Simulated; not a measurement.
# Charge state 0 of Cd_i (6-fold void) in CdS (P6_3mc)

One charge state (0) of a self-interstitial in CdS (P6_3mc), run in a cell of 72 host atoms with 1 Cd put in.

Main program and level: unnamed code; plane-wave PAW DFT, r2SCAN; relaxation and single points of a defect supercell.

## (1) The starting structure

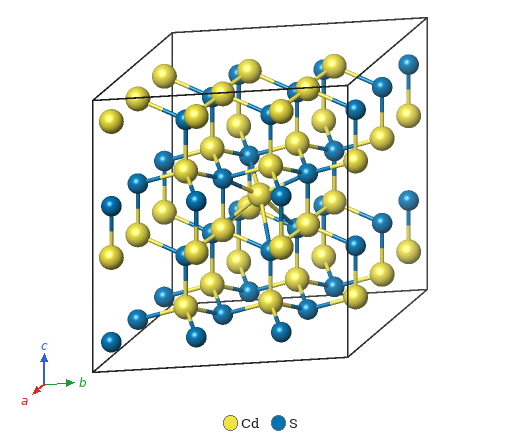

Start, viewed slightly off an axis; cadmium yellow, sulfur blue. Bonds to atoms that aren't drawn are left out.

The cell holds 73 atoms: 37 Cd and 36 S. Cell: a = 12.492 Å, b = 12.492 Å, c = 13.535 Å, α = 90.0°, β = 90.0°, γ = 120.0°. It derives from CdS (space group P6_3mc). Nearest the centre at fractional (0.667, 0.667, 0.094): Cd73 at 0.00 Å, Cd66 at 2.72 Å, S68 at 2.72 Å, S60 at 2.72 Å, Cd58 at 2.72 Å, S36 at 2.72 Å, Cd34 at 2.72 Å, Cd65 at 3.20 Å.

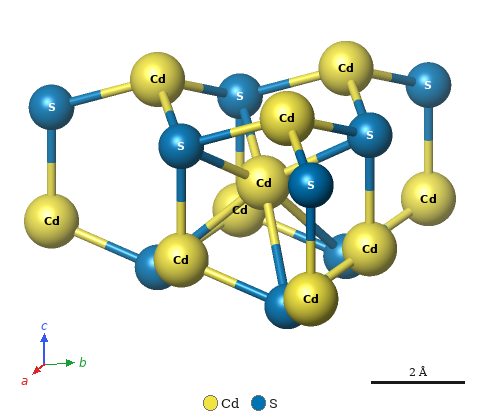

The atoms within 5 Å of the centre.

As a file:

```xyz
73
Lattice="12.4917 0.0000 0.0000 -6.2458 10.8181 0.0000 0.0000 0.0000 13.5350" Properties=species:S:1:pos:R:3 pbc="T T T"
Cd    2.0819    1.2020    3.3845
Cd    0.0000    2.4040    0.0007
S     2.0819    1.2020    5.9344
S     0.0000    2.4040    2.5506
Cd    2.0819    1.2020   10.1520
Cd    0.0000    2.4040    6.7682
S     2.0819    1.2020   12.7019
S     0.0000    2.4040    9.3181
Cd    0.0000    4.8080    3.3845
Cd   -2.0819    6.0101    0.0007
S     0.0000    4.8080    5.9344
S    -2.0819    6.0101    2.5506
Cd    0.0000    4.8080   10.1520
Cd   -2.0819    6.0101    6.7682
S     0.0000    4.8080   12.7019
S    -2.0819    6.0101    9.3181
Cd   -2.0819    8.4141    3.3845
Cd   -4.1639    9.6161    0.0007
S    -2.0819    8.4141    5.9344
S    -4.1639    9.6161    2.5506
Cd   -2.0819    8.4141   10.1520
Cd   -4.1639    9.6161    6.7682
S    -2.0819    8.4141   12.7019
S    -4.1639    9.6161    9.3181
Cd    6.2458    1.2020    3.3845
Cd    4.1639    2.4040    0.0007
S     6.2458    1.2020    5.9344
S     4.1639    2.4040    2.5506
Cd    6.2458    1.2020   10.1520
Cd    4.1639    2.4040    6.7682
S     6.2458    1.2020   12.7019
S     4.1639    2.4040    9.3181
Cd    4.1639    4.8080    3.3845
Cd    2.0819    6.0101    0.0007
S     4.1639    4.8080    5.9344
S     2.0819    6.0101    2.5506
Cd    4.1639    4.8080   10.1520
Cd    2.0819    6.0101    6.7682
S     4.1639    4.8080   12.7019
S     2.0819    6.0101    9.3181
Cd    2.0819    8.4141    3.3845
Cd    0.0000    9.6161    0.0007
S     2.0819    8.4141    5.9344
S     0.0000    9.6161    2.5506
Cd    2.0819    8.4141   10.1520
Cd    0.0000    9.6161    6.7682
S     2.0819    8.4141   12.7019
S     0.0000    9.6161    9.3181
Cd   10.4097    1.2020    3.3845
Cd    8.3278    2.4040    0.0007
S    10.4097    1.2020    5.9344
S     8.3278    2.4040    2.5506
Cd   10.4097    1.2020   10.1520
Cd    8.3278    2.4040    6.7682
S    10.4097    1.2020   12.7019
S     8.3278    2.4040    9.3181
Cd    8.3278    4.8080    3.3845
Cd    6.2458    6.0101    0.0007
S     8.3278    4.8080    5.9344
S     6.2458    6.0101    2.5506
Cd    8.3278    4.8080   10.1520
Cd    6.2458    6.0101    6.7682
S     8.3278    4.8080   12.7019
S     6.2458    6.0101    9.3181
Cd    6.2458    8.4141    3.3845
Cd    4.1639    9.6161    0.0007
S     6.2458    8.4141    5.9344
S     4.1639    9.6161    2.5506
Cd    6.2458    8.4141   10.1520
Cd    4.1639    9.6161    6.7682
S     6.2458    8.4141   12.7019
S     4.1639    9.6161    9.3181
Cd    4.1639    7.2121    1.2757
```

The host's dielectric constants go in as inputs: (6.29, 6.29, 6.38) for the electrons alone, (9.82, 9.82, 10.49) with the ions, computed on the host (DFPT, PBEsol, on the r2SCAN cell), and a cell off the functional's own equilibrium shifts the ionic part.

The cell's shortest repeat is 12.5 Å.

## (2) Relaxing the atoms, r2SCAN

Each atom starts 0.05 Å or so off its site in a random direction: a symmetric start keeps its symmetry, and would miss off-centre moves and Jahn–Teller distortions. Forces are taken at one point at (¼, ¼, ¼).

Contents of q0.relax/input.yaml:

```yaml
crystal:
  lattice:
    - [4.16389211, -3.0e-08, 0.0]
    - [-2.08194603, 3.60603636, 0.0]
    - [0.0, 0.0, 6.76750658]
  atoms:
    - { symbol: Cd, position: [0.66666667, 0.33333333, 0.50010523] }
    - { symbol: Cd, position: [0.33333333, 0.66666667, 0.00010523] }
    - { symbol: S, position: [0.66666667, 0.33333333, 0.87689477] }
    - { symbol: S, position: [0.33333333, 0.66666667, 0.37689477] }
  supercell: [3, 3, 2]
  defects:
    - { interstitial: { symbol: Cd, position: [0.666667, 0.666667, 0.09425] } }
basis:
  ecutwfc: 500
  xc_grid: 2
hamiltonian:
  xc: r2scan
  pseudopotentials: { kind: paw, paw: { folder: soft_1 } }
kpoints:
  mp_grid: { grid: [1, 1, 1], shift: [0.25, 0.25, 0.25] }
scf:
  occupations: { method: fixed }
  max_iter: 80
output:
  forces: true
  charged_corrections: { epsilon: [6.29, 6.29, 6.38], static_epsilon: [9.82, 9.82, 10.49] }
relax:
  f_tol: 0.02
  max_steps: 80
  random_displacement: { amplitude: 0.05, seed: 5692 }
checkpoint:
  write: "../q0.relax.run"
  compress: false
  write_wavefunctions: true
  write_every: 100000
```

Run with:

```sh
> dft run input.yaml --threads 6 --pin off --max-ram 37683MiB --backend cuda --events-out ev --progress --plain --runs-dir out
```

Numbers of over 12 decimals in the logs are rounded to 6 here.

What it wrote:

```text
[... repeated set-up lines and file paths are left out, and long positions are rounded to six places ...]
Engine: dft, x86_64-unknown-linux-gnu
Pseudopotentials: kind: paw
Pseudopotential: Cd, paw, valence charge 20, recommended cutoff 500 eV (meta_gga), soft_1/Cd.paw
Pseudopotential: S, paw, valence charge 6, recommended cutoff 500 eV (meta_gga), soft_1/S.paw
Functional definition: r2SCAN
  parameter k0 = 0.174
  parameter k1 = 0.065
  parameter a1 = 4.9479
  exchange = r2scan_x(k0 = k0, k1 = k1, a1 = a1)
  correlation = r2scan_c
device memory: the entry about to start is reckoned to put 8.6 GiB on a device that reports 72.5 GiB free
GPU FFT provider: cuFFT
GPU libraries: cuBLAS 13.8.2, cuFFT 12.4.0, cuSOLVER 12.3.4
Crystal: 73 atoms, lattice volume = 1829.072 Å³
Basis set: ecut = 500 eV, 46549 PW (Γ), exchange–correlation on 192×192×200 points (8 copies of the dense FFT grid, shifted against one another)
Bands: 574, of which v1, the nominal top of the filled ones, is band 478 counted from 1 (477 counted from 0)
Symmetry: 1 space group operations
k-points: 1
Non-local potential: Cd, projectors of the file, l = 0: 3, l = 1: 2, l = 2: 2, l = 3: 1
Non-local potential: S, projectors of the file, l = 0: 2, l = 1: 2, l = 2: 1
PAW form: soft (Blöchl's): semilocal exchange-correlation on the pseudo side does not see the compensation charge
PAW frozen core: Cd, regenerated for the run's functional (the file was generated under x = pbe(κ = 0.804, μ = 0.219515), c = pbe(β = 0.066725))
PAW frozen core: S, regenerated for the run's functional (the file was generated under x = pbe(κ = 0.804, μ = 0.219515), c = pbe(β = 0.066725))
PAW one-centre angular grid: Cd, 590 points (default); XC on 160 Gauss nodes
PAW one-centre angular grid: S, 302 points (default); XC on 160 Gauss nodes
Initial density: superposition of atomic densities (chi_scale 0.1, normalization cell, long waves kept (reshape's long-wave potential 0.18 eV rms))
Initial wavefunctions: pseudopotential atomic-orbital guess
GPU buffer pool allocated for 921600 grid points (all kernels)
GPU transforms: local potential and band sums: pruned to the plane-wave sphere, on 96×96×100
Functional: x = r2scan, c = r2scan; τ floored in thin density (d = 2e-4 eV/Å³)
iter 1 solved again at ethr=1.64e-3 eV; its pass at ethr=3.10e-3 eV (dr2=1.57e1 eV) is discarded
SCF iter   1: F=—  HF=-338589.388977 eV  |F-HF|=—  |Δ(HF+E_count)|=         —  Δρ=3.08e-2  dr2=1.57e1  dr2_τ=5.99e-1  ethr=1.64e-3  ⟨swp⟩=1.0  Hψ=2287  notcnv=0  defer=92
preconditioner: auto → Resta (q_TF=auto, 2.449 Å⁻¹)  ε∞=4.3  [insulator: Δε(μ)=1.236 eV  Ē_g=12.259 eV  n_scr=454 (ndim 8)  ℏωp=22.3 eV  f_vac=0.080  ε∞_Penn≈4.3]
SCF iter   2: F=—  HF=-338588.619731 eV  |F-HF|=—  |Δ(HF+E_count)|=   7.69e-1  Δρ=1.56e-2  dr2=3.71e0  dr2_τ=3.18e-1  ethr=1.64e-3  ⟨swp⟩=3.0  Hψ=782  notcnv=0  defer=93
SCF iter   3: F=—  HF=-338589.364923 eV  |F-HF|=—  |Δ(HF+E_count)|=   7.45e-1  Δρ=5.00e-3  dr2=4.14e-1  dr2_τ=8.97e-3  ethr=3.89e-4  ⟨swp⟩=3.0  Hψ=711  notcnv=0  defer=94
SCF iter   4: F=—  HF=-338589.428925 eV  |F-HF|=—  |Δ(HF+E_count)|=   6.40e-2  Δρ=9.91e-4  dr2=1.89e-2  dr2_τ=1.07e-3  ethr=4.33e-5  ⟨swp⟩=3.0  Hψ=816  notcnv=0  defer=94
SCF iter   5: F=—  HF=-338589.445876 eV  |F-HF|=—  |Δ(HF+E_count)|=   1.70e-2  Δρ=3.07e-4  dr2=2.10e-3  dr2_τ=1.10e-4  ethr=1.98e-6  ⟨swp⟩=2.0  Hψ=910  notcnv=0  defer=94
SCF iter   6: F=—  HF=-338589.454424 eV  |F-HF|=—  |Δ(HF+E_count)|=   8.55e-3  Δρ=8.42e-5  dr2=1.75e-4  dr2_τ=9.24e-6  ethr=2.20e-7  ⟨swp⟩=2.0  Hψ=1000  notcnv=0  defer=94
SCF iter   7: F=—  HF=-338589.454471 eV  |F-HF|=—  |Δ(HF+E_count)|=   4.75e-5  Δρ=3.54e-5  dr2=2.30e-5  dr2_τ=1.24e-6  ethr=1.83e-8  ⟨swp⟩=2.0  Hψ=955  notcnv=0  defer=94
SCF iter   8: F=-338589.454473 eV  HF=-338589.454473 eV  |F-HF|=7.90e-7  |Δ(HF+E_count)|=   2.21e-6  Δρ=1.03e-5  dr2=2.49e-6  dr2_τ=9.75e-8  ethr=1.05e-9  ⟨swp⟩=5.0  Hψ=1860  notcnv=0
SCF 1 converged in 8 iterations: F = -338589.454473 eV  dr2 = 2.49e-6
  greatest PAW one-centre occupation: 1.002 electrons in one spin orbital (limit 2), on the Cd atom at site 72 (counted from 0), in its partial waves of l = 0
relax step   1: F+E_penalty+E_count = -338589.45447263 eV  Δ(F+E_penalty+E_count) = +0.000e0 eV  max|allowed force component| = 1.309e0 eV/Å  Δτ_max = 0.0000 Å  (8 SCF iters, dr2 threshold 1.00e-5 eV, accepted)
[... the SCF cycles and remarks between the steps are left out from here to the last step ...]
relax step   2: F+E_penalty+E_count = -338590.75862331 eV  Δ(F+E_penalty+E_count) = -1.304e0 eV  max|allowed force component| = 2.363e-1 eV/Å  Δτ_max = 0.1916 Å  (6 SCF iters, dr2 threshold 1.00e-4 eV, accepted)
relax step   3: F+E_penalty+E_count = -338590.84441822 eV  Δ(F+E_penalty+E_count) = -8.579e-2 eV  max|allowed force component| = 1.561e-1 eV/Å  Δτ_max = 0.0852 Å  (7 SCF iters, dr2 threshold 3.49e-6 eV, accepted)
relax step   4: F+E_penalty+E_count = -338590.85329084 eV  Δ(F+E_penalty+E_count) = -8.873e-3 eV  max|allowed force component| = 6.750e-2 eV/Å  Δτ_max = 0.0563 Å  (7 SCF iters, dr2 threshold 1.52e-6 eV, accepted)
relax step   5: F+E_penalty+E_count = -338590.85637257 eV  Δ(F+E_penalty+E_count) = -3.082e-3 eV  max|allowed force component| = 1.111e-2 eV/Å  Δτ_max = 0.0195 Å  (6 SCF iters, dr2 threshold 8.52e-7 eV, accepted)
iter 1 solved again at ethr=3.21e-11 eV; its pass at ethr=3.10e-3 eV (dr2=3.07e-7 eV) is discarded
SCF iter   1: F=—  HF=-338590.856373 eV  |F-HF|=—  |Δ(HF+E_count)|=         —  Δρ=4.21e-6  dr2=3.06e-7  dr2_τ=1.76e-8  ethr=3.21e-11  ⟨swp⟩=2.0  Hψ=1527  notcnv=0  defer=89
SCF iter   2: F=-338590.856373 eV  HF=-338590.856373 eV  |F-HF|=3.47e-8  |Δ(HF+E_count)|=   3.03e-8  Δρ=1.59e-6  dr2=6.62e-8  dr2_τ=3.21e-9  ethr=1.05e-11  ⟨swp⟩=3.0  Hψ=1836  notcnv=0
SCF 6 converged in 2 iterations: F = -338590.856373 eV  dr2 = 6.62e-8
relax step   6: F+E_penalty+E_count = -338590.85637262 eV  Δ(F+E_penalty+E_count) = -5.565e-8 eV  max|allowed force component| = 1.110e-2 eV/Å  Δτ_max = 0.0000 Å  (2 SCF iters, accepted)
NSCF: frozen V_eff on 1 k-points
the band table was solved once a step of the walk had ended and its energy, with any forces and stress, was formed, with the checks that follow a solve (2794 applications of the Hamiltonian). They found nothing against the state; [...]
iter 1 solved again at ethr=6.94e-12 eV; its pass at ethr=3.10e-3 eV (dr2=6.63e-8 eV) is discarded
SCF iter   1: F=—  HF=-338590.856373 eV  |F-HF|=—  |Δ(HF+E_count)|=         —  Δρ=1.59e-6  dr2=6.62e-8  dr2_τ=3.20e-9  ethr=6.94e-12  ⟨swp⟩=2.0  Hψ=2074  notcnv=0
SCF iter   2: F=-338590.856373 eV  HF=-338590.856373 eV  |F-HF|=1.69e-8  |Δ(HF+E_count)|=   2.41e-8  Δρ=1.06e-6  dr2=3.28e-8  dr2_τ=5.62e-10  ethr=6.92e-12  ⟨swp⟩=3.0  Hψ=1350  notcnv=0
SCF 7 converged in 2 iterations: F = -338590.856373 eV  dr2 = 3.28e-8
NSCF: frozen V_eff on 1 k-points
the band table was solved once a step of the walk had ended and its energy, with any forces and stress, was formed, with the checks that follow a solve (2012 applications of the Hamiltonian). They found nothing against the state; [...]
SCF converged after 2 iterations
Free energy (F): -338590.856373 eV
Harris-Foulkes:  -338590.856373 eV  (|F-HF|=1.69e-8)
Internal energy: -338590.856373 eV  (E = F + TS)
E sigma→0 (E₀):  -338590.856373 eV
Fermi energy:    8.227410 eV
--- Per-component energies (eV) ---
  E_band       = -19816.243297
  E_kinetic    = 20094.134002
  E_local      = -151019.117344  (includes V_loc(G=0)·N_el)
  E_nonlocal   = 5731.013950
  E_hartree    = 68848.275983
  E_xc         = -8518.593925
  E_vxc        = -11218.278849  (∫ρ·V_xc dr)
  E_paw        = -174721.958117  (= ΣΔE_a)
  E_vpaw       = -21802.176131  (= ΣTr[D̂ρ^β])
  E_aug_tail   = 0.000392  (compensation charges beyond the density's cutoff)
  E_vtau       = 701.626605  (kinetic-family band-sum trace: ∫τ·v_τ [+ j·A + Jᵃ·Aᵃ] dr)
  E_ewald      = -98979.763417
  E_core_change = -24.847897  (= ΣΔE_core)
  E_smearing   = -0.000000  (= −TS)
  E_closure    = -0.000000  (closes the sum)
  Σ components = -338590.856373   (vs F -338590.856373, Δ=0.00e0)
--- Forces (eV/Å), atoms counted from 1 ---
  atom   1  Cd     0.00130911    -0.00077764     0.00251713
  atom   2  Cd    -0.00093879    -0.00154969     0.00101293
  [... 31 atoms left out ...]
  atom  34  Cd     0.00568829     0.00115197     0.00847496
  [... 1 atom left out ...]
  atom  36  S      0.00356900     0.00706793     0.00099510
  [... 4 atoms left out ...]
  atom  41  Cd     0.00353472    -0.00161354     0.00124064
  [... 16 atoms left out ...]
  atom  58  Cd    -0.00374569     0.00033971     0.00906719
  [... 1 atom left out ...]
  atom  60  S     -0.00041482     0.00690519    -0.00118471
  [... 4 atoms left out ...]
  atom  65  Cd    -0.00706358     0.00390857     0.00192043
  atom  66  Cd    -0.00023392    -0.00316307     0.00558026
  [... 1 atom left out ...]
  atom  68  S      0.00531235    -0.00398921     0.00855949
  [... 2 atoms left out ...]
  atom  71  S      0.00841645     0.00307414     0.00067596
  [... 1 atom left out ...]
  atom  73  Cd    -0.00134797    -0.00651669    -0.00542132
  max |Σ_I F_I| component: 4.71e-3 eV/Å
--- Band table (eV) ---
  k-point 0: bands = ["-97.6257", "-97.6226", "-97.6186", "-97.5864", [... 566 left out ...] "14.0116", "14.0250", "14.0537", "14.1087"]
--- Relaxed structure (6 steps of the walk, 6 accepted, 0 SCFs on fresh bases) ---
  F+E_penalty+E_count = -338590.85637262 eV   max|allowed force component| = 1.110e-2 eV/Å
  atoms:
    - { symbol: Cd, position: [0.222950, 0.110999, 0.248366] }
    - { symbol: Cd, position: [0.111752, 0.222782, 0.000296] }
    [... 31 atoms left out ...]
    - { symbol: Cd, position: [0.442499, 0.555394, -0.006586] }
    [... 1 atom left out ...]
    - { symbol: S, position: [0.433972, 0.550961, 0.195931] }
    [... 4 atoms left out ...]
    - { symbol: Cd, position: [0.553946, 0.780281, 0.253499] }
    [... 16 atoms left out ...]
    - { symbol: Cd, position: [0.779351, 0.554821, -0.008158] }
    [... 1 atom left out ...]
    - { symbol: S, position: [0.783437, 0.550050, 0.194505] }
    [... 4 atoms left out ...]
    - { symbol: Cd, position: [0.892797, 0.779191, 0.252970] }
    - { symbol: Cd, position: [0.779198, 0.892228, -0.006783] }
    [... 1 atom left out ...]
    - { symbol: S, position: [0.783181, 0.900360, 0.195954] }
    [... 2 atoms left out ...]
    - { symbol: S, position: [0.895965, 0.781653, 0.929759] }
    [... 1 atom left out ...]
    - { symbol: Cd, position: [0.667547, 0.667304, 0.102249] }
```

Elapsed: 16 s, on 1 × NVIDIA H100 80GB HBM3 with 6 threads of AMD EPYC 7R13 (Zen 3), shared host; peak memory 3 GiB; 23 s of CPU time.

The steps of the relaxation:

| step | energy less that of the first step (eV) | largest force component (eV/Å) |
| --- | --- | --- |
| 1 | 0.0000 | 1.3095 |
| 2 | -1.3041 | 0.2363 |
| 3 | -1.3899 | 0.1561 |
| 4 | -1.3988 | 0.0675 |
| 5 | -1.4019 | 0.0111 |
| 6 | -1.4019 | 0.0111 |

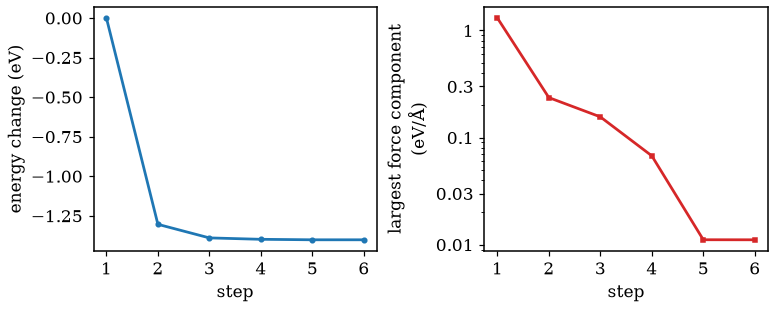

Energy and largest force along the relaxation.

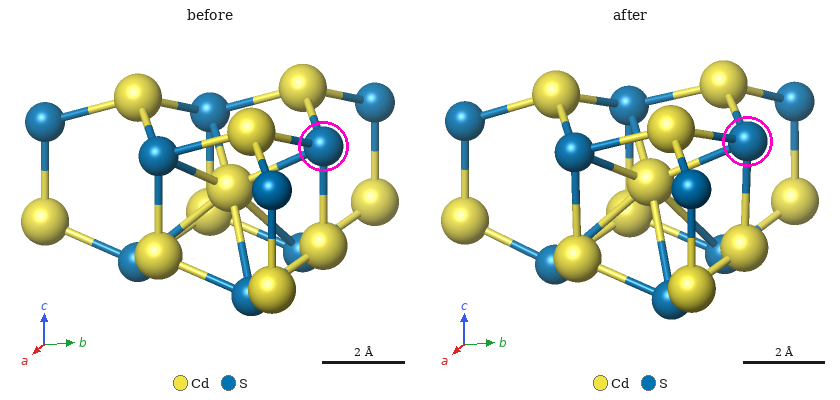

Before and after: the atoms that start within 5 Å of the centre. S68, which moves most, is ringed if it is among them.

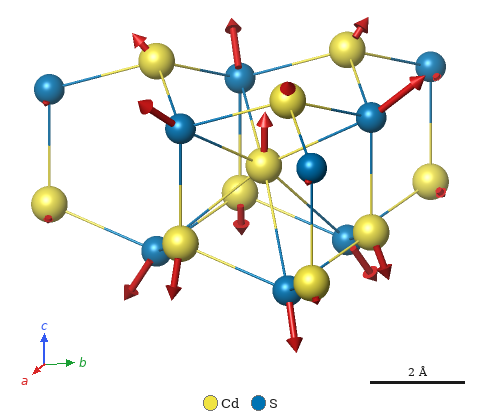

Displacements in the relaxation from the typed sites near the centre, exaggerated, the mean shift taken out; the longest in the cell stands for 0.16 Å.

The atoms that moved most (Å, from the sites as typed, ahead of the random displacement, the mean shift of all atoms taken out):

| atom | dx | dy | dz | length |
| --- | --- | --- | --- | --- |
| S68 | -0.008 | 0.121 | 0.103 | 0.158 |
| S36 | -0.106 | -0.053 | 0.102 | 0.156 |
| S60 | 0.101 | -0.063 | 0.083 | 0.145 |
| S71 | 0.060 | 0.038 | -0.117 | 0.137 |
| S39 | -0.002 | -0.072 | -0.114 | 0.135 |
| Cd49 | 0.008 | 0.094 | 0.093 | 0.133 |
| S47 | -0.068 | 0.043 | -0.105 | 0.132 |
| Cd9 | -0.077 | -0.052 | 0.090 | 0.130 |

The largest force component ends at 0.0111 eV/Å, within the tolerance of 0.02 eV/Å. The energy fell by 1.40 eV, counted from the randomly displaced start.

Neighbours of Cd73 at the end:

| atom | distance (Å) |
| --- | --- |
| S60 | 2.814 |
| S68 | 2.822 |
| S36 | 2.827 |
| Cd34 | 2.846 |
| Cd66 | 2.846 |
| Cd58 | 2.850 |
| Cd65 | 3.178 |
| Cd33 | 3.187 |
| Cd41 | 3.194 |

[end of part 1 of 2]

[Logs are printed without paths, hosts, clocks, repeated set-up lines and the standing remarks that a program may print on its own settings, such as how far it seeks lower states.]

[Hosts, paths, dates, database ids (printed as entryN), source tags and the programs' standing remarks are cut or masked in the printed files.]

[A defect's name tells the site on which it was built; relaxed atoms can leave that site.]

[For some hosts the program warned that the k-mesh of the response run may be too coarse for force constants and the static dielectric constant; such warnings are not shown here.]
